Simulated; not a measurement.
# V_O in Al2O3 (R-3c), charge +1, part 2 of 2

Wanted: the geometry of V_O at charge +1 in Al2O3 (R-3c), and the states that it brings. We take a cell of 80 host atoms with 1 O taken out.

Plane-wave PAW DFT, PBEsol; relaxation and single points of a defect supercell at fixed charge in a uniform background.

So far: The starting structure; Relaxing the atoms, PBEsol.

## 3. Single point

Level of this step: plane-wave PAW DFT, PBEsol; single point of a charged defect supercell on the structure relaxed with PBEsol.

The relaxed structure is kept and the sampling changed to a 2×2×2 shifted mesh. This run also reports how far each state near the gap is spread, and the spin density at the nuclei.

The sampling is now a 2×2×2 shifted mesh.

Contents of qp1_M1.point/input.yaml:

```yaml
crystal:
  checkpoint: "../qp1_M1.relax.run"
  host: checkpoint
total_charge: 1
basis:
  ecutwfc: 420
  xc_grid: 2
hamiltonian:
  xc: pbesol
kpoints:
  mp_grid: { grid: [2, 2, 2], shift: [0.5, 0.5, 0.5] }
magnetization:
  spin_polarized: true
  initial_magnetization: 1
  spin_locking: { lock_magnetization: hard }
scf:
  occupations: { method: fermi_dirac, width: 0.01 }
  max_iter: 80
output:
  forces: true
  eigenvalues: true
  charged_corrections:
    epsilon: [3.3, 3.3, 3.26]
    static_epsilon: [9.72, 9.72, 11.81]
    defect_position: [0.625, 0.278073, 0.471927]
  eigenstates: { localisation: true }
  populations: true
  efg: {}
checkpoint:
  read: "../qp1_M1.relax.run"
  write: "../qp1_M1.point.run"
  compress: false
  write_wavefunctions: false
  write_every: 100000
```

Command:

```sh
$ dft run input.yaml --threads 8 --pin off --max-ram 22609MiB --backend cpu --events-out ev --progress --plain --runs-dir out
```

Numbers of over 12 decimals in the logs are rounded to 6 here.

What it wrote:

```text
[...]
crystal.checkpoint: the structure is that of <dir>, a `relax` run, at its step 5: its result, under pbesol at a charge of 1 e; 79 atoms read, 0 with a starting moment; crystal.structure_sha256 for this input is
[...]
Crystal: 79 atoms, lattice volume = 684.980 Å³
Basis set: ecut = 420 eV, 13367 PW (Γ), exchange–correlation on 144×144×144 points (8 copies of the dense FFT grid, shifted against one another)
Bands: 268, of which v1, the nominal top of the filled ones, is band 189 counted from 1 (188 counted from 0)
Symmetry: 1 space group operations
[...]
k-points: 4 of 8 (time reversal used)
[...]
Stability of the state it starts from, as read at its close in the collinear treatment: not read negative (Ritz values of 1 − χ₀K, real part plus size of imaginary part, from 1.1 to 1.5, by its mixing steps under no symmetry); [...]
Starting moments: Σ|m| = 1 μB on 79 of 79 sites; this step starts from the density that it was given
[...]
iter 1 solved again at ethr=3.44e-7 eV; its pass at ethr=3.10e-3 eV (dr2=1.30e-3 eV) is discarded
[...]
SCF iter   7: F=-43276.011218 eV  HF=-43276.011218 eV  |F-HF|=5.24e-10  |Δ(HF+E_count)|=   1.70e-8  Δρ=3.74e-7 (↑3.11e-7 ↓3.74e-7)  dr2=1.93e-9  dr2_m=1.94e-10  M=1.000 μB ∫|m|=1.025 μB  ethr=7.38e-12  ⟨swp⟩=3.0  Hψ=4523  notcnv=0
SCF 1 converged in 7 iterations: F = -43276.011218 eV  dr2 = 1.93e-9
[...]
SCF converged after 7 iterations
[...]
Magnetization: 1.0000 μB (189.0000 up, 188.0000 down)
Absolute magnetization: 1.0284 μB (∫|ρ↑−ρ↓|, with the PAW one-centre terms)
[...]
Per-site moments (μB) at R_I (Å): [(0.000141813, 0.761812), (0.018608, 0.760105), (8.18509126432519e-5, 0.765747), [... 76 left out ...]
Free energy (F): -43276.011218 eV
[...]
Internal energy: -43276.011218 eV  (E = F + TS)
E sigma→0 (E₀):  -43276.011218 eV
Fermi energy:    10.595733 (↑ 11.917319, ↓ 9.291083) eV
[...]
--- Forces (eV/Å), atoms counted from 1 ---
  atom   1  Al     0.00215859    -0.00170435     0.00800406
  atom   2  Al     0.04836097    -0.00193150     0.02037266
  [... 13 atoms left out ...]
  atom  16  O     -0.00006958    -0.02673546    -0.00612266
  [... 1 atom left out ...]
  atom  18  O     -0.01381897    -0.00000513    -0.01065484
  [... 22 atoms left out ...]
  atom  41  Al    -0.02030572    -0.03913480    -0.01793832
  [... 3 atoms left out ...]
  atom  45  O      0.01638882     0.00387148    -0.00832516
  [... 6 atoms left out ...]
  atom  52  Al    -0.01642403     0.02071792     0.02332765
  atom  53  Al    -0.01279944     0.02087597    -0.02295164
  [... 2 atoms left out ...]
  atom  56  O     -0.01001003    -0.01022929     0.00755154
  atom  57  O      0.00436591     0.01180239     0.00576176
  [... 21 atoms left out ...]
  atom  79  O      0.02255858    -0.01046009     0.00671287
  max |Σ_I F_I| component: 4.27e-6 eV/Å
--- PAW observables at the nuclei: V_zz in 10²¹ V/m², potentials from the cell's mean, atoms counted from 1 ---
  [... 2 lines on atoms farther from the defect left out ...]
  atom   2  Al V_zz =    +2.264204   η = 0.2690   by run symmetry: allowed
            electrostatic potential = -1231.149601 V   contact ρ = 10037.817528 e/Å³   contact ρ_s (e/Å³): all electrons +0.906637, valence +0.922717
  [... 26 lines on atoms farther from the defect left out ...]
  atom  16  O  V_zz =    -4.186282   η = 0.3493   by run symmetry: allowed
[...]
atom  18  O  V_zz =    -4.627998   η = 0.6764   by run symmetry: allowed
[...]
atom  41  Al V_zz =    +2.259536   η = 0.2699   by run symmetry: allowed
[...]
atom  45  O  V_zz =    -3.545031   η = 0.6315   by run symmetry: allowed
[...]
atom  52  Al V_zz =    +1.596838   η = 0.2382   by run symmetry: allowed
[...]
atom  53  Al V_zz =    +1.594318   η = 0.2353   by run symmetry: allowed
[...]
atom  56  O  V_zz =    -3.546380   η = 0.6307   by run symmetry: allowed
[...]
atom  57  O  V_zz =    -4.625914   η = 0.6771   by run symmetry: allowed
[...]
atom  79  O  V_zz =    -4.182104   η = 0.3498   by run symmetry: allowed
[...]
F Makov-Payne    = n/a  (the rows are of the electrons' constant alone; dft place-levels tells what screens the charge)
[...]
--- Band table (eV; the first three rows and the last of 8) ---
[...]
[... further k-points left out ...]
--- Löwdin populations: 79 sites ---
  site symbol       q [e]    m [muB]
     0     Al      1.7241     0.0014
     1     Al      1.8339     0.2107
  [... 13 atoms left out ...]
    15      O      6.7643     0.0290
  [... 1 atom left out ...]
    17      O      6.7642     0.0290
  [... 22 atoms left out ...]
    40     Al      1.8343     0.2113
  [... 3 atoms left out ...]
    44      O      6.7736     0.0143
  [... 6 atoms left out ...]
    51     Al      1.7741     0.1056
    52     Al      1.7743     0.1058
  [... 2 atoms left out ...]
    55      O      6.7735     0.0143
    56      O      6.7642     0.0291
  [... 21 atoms left out ...]
    78      O      6.7643     0.0290
  spilling = 0.008149 (of n_electrons = 377.000000)
```

Elapsed: 85 s, on 8 threads of Arm Neoverse V2, shared host; peak memory 6.4 GiB; 9.4 min of CPU time.

The column dr2 measures how far the density is from self-consistency, as an energy; F and HF (Harris–Foulkes) agree once it is small.

Under PBEsol at a 2×2×2 shifted mesh the largest force component on this structure is 0.05 eV/Å.

States next to the filling edge at the first k-point, on the run's own zero (eigenstates.tsv). The participation number counts the atoms that a state is spread over, of 79; bands count from 0.

| spin | band | energy (eV) | occupation | participation | largest share on | share |
| --- | --- | --- | --- | --- | --- | --- |
| down | 182 | 7.147 | 1.00 | 33.2 | O38 | 0.07 |
| down | 183 | 7.155 | 1.00 | 36.5 | O35 | 0.06 |
| down | 184 | 7.187 | 1.00 | 42.5 | O5 | 0.04 |
| down | 185 | 7.202 | 1.00 | 33.7 | O74 | 0.06 |
| down | 186 | 7.347 | 1.00 | 43.8 | O39 | 0.04 |
| down | 187 | 7.352 | 1.00 | 47.1 | O69 | 0.03 |
| down | 188 | 11.225 | 0.00 | 11.1 | Al41 | 0.17 |
| down | 189 | 13.994 | 0.00 | 75.8 | Al41 | 0.02 |
| down | 190 | 14.964 | 0.00 | 16.8 | Al2 | 0.14 |
| down | 191 | 15.321 | 0.00 | 34.7 | Al2 | 0.09 |
| down | 192 | 15.414 | 0.00 | 20.0 | Al41 | 0.10 |
| up | 183 | 7.150 | 1.00 | 38.4 | O35 | 0.06 |
| up | 184 | 7.181 | 1.00 | 41.7 | O66 | 0.04 |
| up | 185 | 7.197 | 1.00 | 33.4 | O74 | 0.06 |
| up | 186 | 7.341 | 1.00 | 43.1 | O39 | 0.04 |
| up | 187 | 7.346 | 1.00 | 46.4 | O69 | 0.03 |
| up | 188 | 9.858 | 1.00 | 10.4 | Al41 | 0.18 |
| up | 189 | 13.868 | 0.00 | 61.5 | Al2 | 0.05 |
| up | 190 | 14.309 | 0.00 | 11.7 | Al2 | 0.19 |
| up | 191 | 14.772 | 0.00 | 12.6 | Al53 | 0.14 |
| up | 192 | 15.099 | 0.00 | 37.3 | Al52 | 0.06 |
| up | 193 | 15.642 | 0.00 | 44.0 | Al52 | 0.07 |

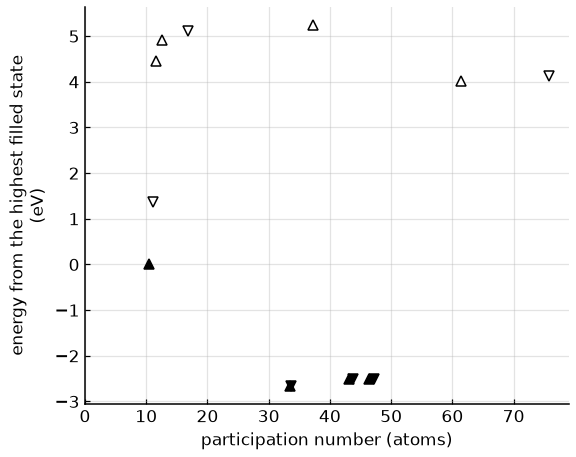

States next to the filling edge at the first k-point: energy against spread. Filled marks are occupied, open marks empty; triangles up and down are the spins.

Under PBEsol at the first k-point of a 2×2×2 shifted mesh, the highest filled state is spin up, spread over 10 of 79 atoms, and the lowest empty one, 1.37 eV above it, is spin down, spread over 11 of 79 atoms.

Löwdin populations of the atoms near the centre, and their excess over far atoms of the same element, which can also hold differences between inequivalent host sites (the log counts sites from 0):

| atom | distance from the centre (Å) | electrons | excess |
| --- | --- | --- | --- |
| Al41 | 1.97 | 1.834 | 0.107 |
| Al2 | 1.98 | 1.834 | 0.107 |
| Al53 | 2.08 | 1.774 | 0.047 |
| Al52 | 2.08 | 1.774 | 0.047 |
| O79 | 2.47 | 6.764 | -0.010 |
| O16 | 2.47 | 6.764 | -0.010 |
| O57 | 2.60 | 6.764 | -0.010 |
| O18 | 2.60 | 6.764 | -0.010 |

The atoms' spheres hold 0.27 of the 1 μB, none over 0.03 μB.

Isotropic hyperfine couplings from the contact spin densities (Fermi contact term with core polarisation, no dipolar part), the largest:

| atom | isotope | distance from the centre (Å) | contact spin density (e/Å³) | A (MHz) |
| --- | --- | --- | --- | --- |
| Al41 | 27Al | 1.97 | 0.912 | 157.5 |
| Al2 | 27Al | 1.98 | 0.907 | 156.6 |
| Al53 | 27Al | 2.08 | 0.213 | 36.8 |
| Al52 | 27Al | 2.08 | 0.212 | 36.6 |
| O57 | 17O | 2.60 | 0.275 | -24.7 |
| O18 | 17O | 2.60 | 0.274 | -24.6 |
| O79 | 17O | 2.47 | 0.247 | -22.2 |
| O16 | 17O | 2.47 | 0.247 | -22.2 |
| O64 | 17O | 2.71 | 0.151 | -13.5 |
| O47 | 17O | 2.71 | 0.150 | -13.5 |

## 4. Outcome

| Quantity | Value |
| --- | --- |
| charge | +1 |
| total moment | 1.00 μB, locked in the input |
| energy gained in the first finished relaxation of this state as set up | 2.45 eV, from the randomly displaced start |
| largest displacement from the ideal sites | 0.11 Å |
| atoms nearest to the centre | Al 1.97, Al 1.98, Al 2.08, Al 2.08, O 2.47, O 2.47 Å |
| correction by place-levels, image charge and alignment (PBEsol) | 0.09 eV |
| highest filled state at the first k-point | spin up, spread over 10 of 79 atoms |
| lowest empty state at the first k-point | 1.37 eV above it, spin down, spread over 11 of 79 atoms |
| largest contact hyperfine coupling | 158 MHz (27Al, Al41) |

At charge +1 the cell relaxes by 2.45 eV from its start (a figure that depends in part on that start) in its first finished relaxation; after the last one (PBEsol) atoms stand up to 0.11 Å from the ideal sites; at the first k-point the highest filled state is spread over 10 of 79 atoms and the lowest empty one lies 1.37 eV above it. place-levels (PBEsol) holds charge +1 at 1 μB, and puts (+2/+1) at 2.35 eV and (+1/0) at 2.80 eV above the valence top, with a gap of 6.03 eV. The energy fell by 2.449 eV from the randomly displaced start; against the sites as typed, Al2 ends farthest off, by 0.11 Å, once the mean shift is taken out. Against a neutral run at the same places, place-levels reads the difference in charge as narrow (0.92 Å where it is widest against the cell, wide from 1.36 Å); the carrier so read can be that of either run. Limits: PBEsol makes the gap too small and tends to spread out bound carriers.

[Logs are printed without paths, hosts, clocks, repeated set-up lines and the standing remarks that a program may print on its own settings, such as how far it seeks lower states.]

[Hosts, paths, dates, database ids (printed as entryN), source tags and the programs' standing remarks are cut or masked in the printed files.]

[A defect's name tells the site on which it was built; relaxed atoms can leave that site.]

[For some hosts the program warned that the k-mesh of the response run may be too coarse for force constants and the static dielectric constant; such warnings are not shown here.]
